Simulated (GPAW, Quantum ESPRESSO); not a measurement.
Consider P (Cmce).

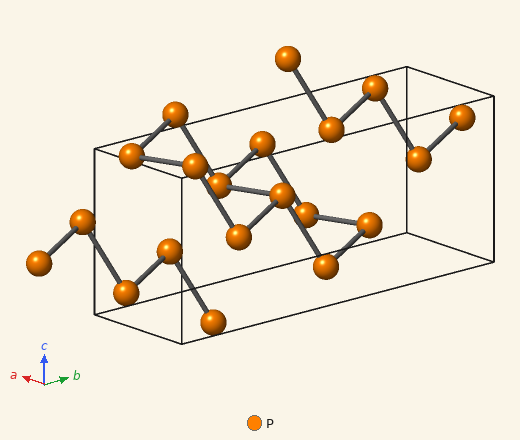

The structure (phosphorus orange). 2×1×1 conventional cells are drawn. Some periodic images of atoms are drawn too.

```xyz
4
Lattice="1.6582 -5.2420 0.0000 1.6582 5.2420 0.0000 0.0000 0.0000 4.3793" Properties=species:S:1:pos:R:3 pbc="T T T"
P     1.6582    1.0654    1.8363
P     1.6582    4.1766    4.0260
P     1.6582   -1.0654    2.5430
P     1.6582   -4.1766    0.3533
```

Absorber: atom 1, with 2 P at 2.22 Å and 1 P at 2.24 Å (distorted pyramidal, site symmetry m). Method: Quantum ESPRESSO XSpectra, LDA, excited-electron core hole (neutral cell), 8-atom cell with 5.5 Å between holes, 6×6×6 k points, dipole transitions, Lorentzian half width 0.3 eV up to 4 eV, rising linearly to 2.5 eV at 25 eV.

**Question.** Predict the near-edge structure at the P K edge.

Main maxima up to 24 eV above the zero (height): 1.3 eV (2.31), 5.9 eV (0.83) and 10.7 eV (0.90). A K edge sees empty p states on the absorber. The total-energy difference is 2148.12 eV. One term is added: -15.84 eV, since the hole is spin-paired here and a spin-polarised one costs that much less in the free atom (computed apart). The photon energy is then 2132.28 eV. The functional leaves an error in such absolute values: in the free atom LDA prices this hole 8.5 eV below PBE (computed apart), and PBE is itself good to a few eV.

The P K spectrum (energy from the energy zero of the input (xe0, at the border of filled and empty states); intensity scaled to a mean of 1 over the first 20 eV; the points at xe0, where the cut of filled states can leave a spike, are interpolated; polarised curves are means over the symmetry-equivalent atoms):

| E (eV) | isotropic | ε ∥ x | ε ∥ y | ε ∥ z |
| --- | --- | --- | --- | --- |
| -2.0 | 0.08 | 0.09 | 0.07 | 0.08 |
| -0.5 | 0.37 | 0.44 | 0.32 | 0.36 |
| 1.0 | 2.28 | 2.54 | 2.02 | 2.27 |
| 2.5 | 1.41 | 1.43 | 1.32 | 1.48 |
| 4.0 | 1.00 | 1.17 | 0.89 | 0.93 |
| 5.5 | 0.78 | 0.70 | 0.81 | 0.82 |
| 7.0 | 0.77 | 0.73 | 0.82 | 0.75 |
| 8.5 | 0.76 | 0.77 | 0.78 | 0.73 |
| 10.0 | 0.88 | 0.86 | 0.90 | 0.88 |
| 11.5 | 0.89 | 0.90 | 0.91 | 0.87 |
| 13.0 | 0.86 | 0.89 | 0.84 | 0.86 |
| 14.5 | 0.86 | 0.89 | 0.80 | 0.90 |
| 16.0 | 0.87 | 0.89 | 0.81 | 0.90 |
| 17.5 | 0.83 | 0.85 | 0.84 | 0.82 |
| 19.0 | 0.81 | 0.83 | 0.82 | 0.77 |
| 20.5 | 0.77 | 0.80 | 0.76 | 0.76 |
| 22.0 | 0.74 | 0.75 | 0.71 | 0.75 |
| 23.5 | 0.70 | 0.70 | 0.67 | 0.73 |
| 25.0 | 0.67 | 0.67 | 0.64 | 0.71 |
| 26.5 | 0.64 | 0.64 | 0.62 | 0.67 |
| 28.0 | 0.62 | 0.62 | 0.61 | 0.62 |
| 29.5 | 0.62 | 0.61 | 0.63 | 0.60 |
| 31.0 | 0.63 | 0.61 | 0.66 | 0.61 |

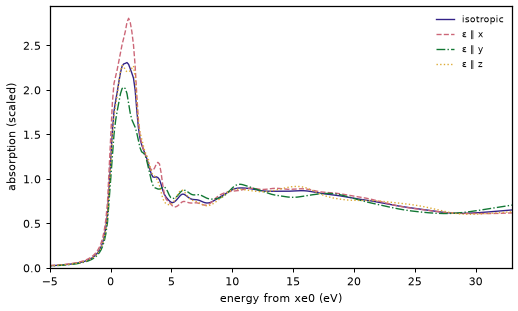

The P K edge.

The unit cell's mesh shows no gap over 0.35 eV. That is right for a metallic compound; for a small-gap or correlated insulator it would be the fault of the functional or of the assumed magnetic order, and the hole would be screened too well. The holes are only 5.5 Å apart, so the shape is probably not converged with cell size; no larger cell was run here. The structure is a published determination, not relaxed.

Measured cost of the runs behind these results (LDA, P, cutoff 40 Ry), on shared hosts:

| program | run | atoms | k-mesh | core hole | hardware | wall time |
| --- | --- | --- | --- | --- | --- | --- |
| Quantum ESPRESSO's pw.x | SCF | 4 | 8×8×6 | – | 4 MPI ranks of Arm Neoverse V1 | 21 s |
| Quantum ESPRESSO's pw.x | SCF | 8 | 5×5×5 | XCH | 4 MPI ranks of Arm Neoverse V1 | 41 s |
| Quantum ESPRESSO's xspectra.x | a stored spectrum broadened anew | 8 | 6×6×6 | XCH | 1 thread of Arm Neoverse V1 | 9 s |

Each time is that of one step. Some steps read the files of earlier runs, which need not all be listed here.

[Banner, clock and machine lines of the logs are left out without a mark of their own.]

[Logs are printed without paths, hosts, clocks, repeated set-up lines and the standing remarks that a program may print on its own settings, such as how far it seeks lower states.]

[Hosts, paths, dates, database ids (printed as entryN), source tags and the programs' standing remarks are cut or masked in the printed files.]

[Lists of maxima count a maximum above −3 eV only where it reaches 4 % of the highest in the window and stands out from its surroundings by 2 % of it (1.5 % where it reaches 55 %); shoulders and weaker maxima are passed over, and of the rest the first, up to two pre-edge ones and the few strongest are named.]

[This study's Quantum ESPRESSO runs used version 7.5.]
